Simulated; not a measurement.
# Phonons of NbC

Niobocarbide (NbC), cubic, space group Fm3̄m (No. 225); a = 4.487 Å. The plot shows phonons computed with PBE from force constants that density-functional perturbation theory gave on 4 × 4 × 4 wavevectors (a plane-wave cutoff of 1007 eV and 16 × 16 × 16 k-points). The density of states is smoothed a little.

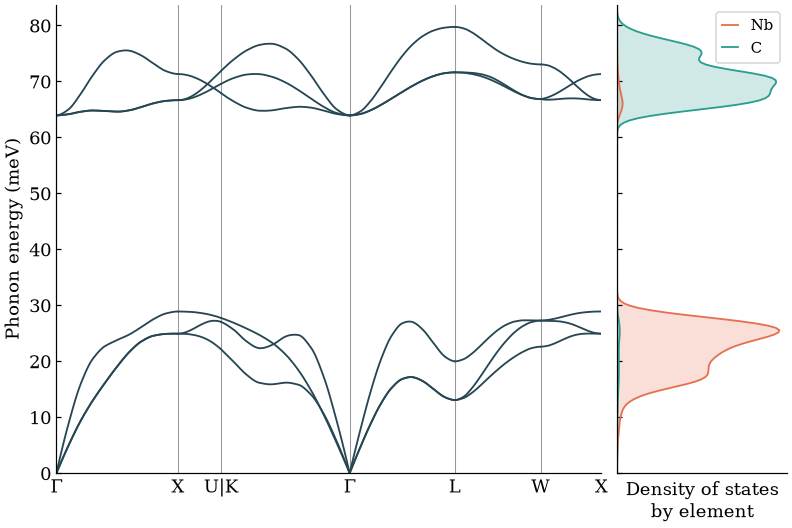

Six branches are drawn, three for each of the two atoms of the primitive cell. Between 28.9 and 63.9 meV there are no modes; this gap parts the acoustic from the optical branches. Under the gap Nb carries nearly 100 % of the kinetic energy, over it C carries nearly 100 %. Along Γ–X, for example, the two lowest branches coincide: they are the transverse acoustic pair, which reaches 24.9 meV at X. The zero-point energy comes to 69 meV per atom.

Measured cost: 2.2 min on 16 threads of Arm Neoverse V2, shared host (DFPT phonons, PBE, NbC, 2 atoms, k-mesh 16×16×16, cutoff 1006.8 eV, q-mesh 4×4×4).
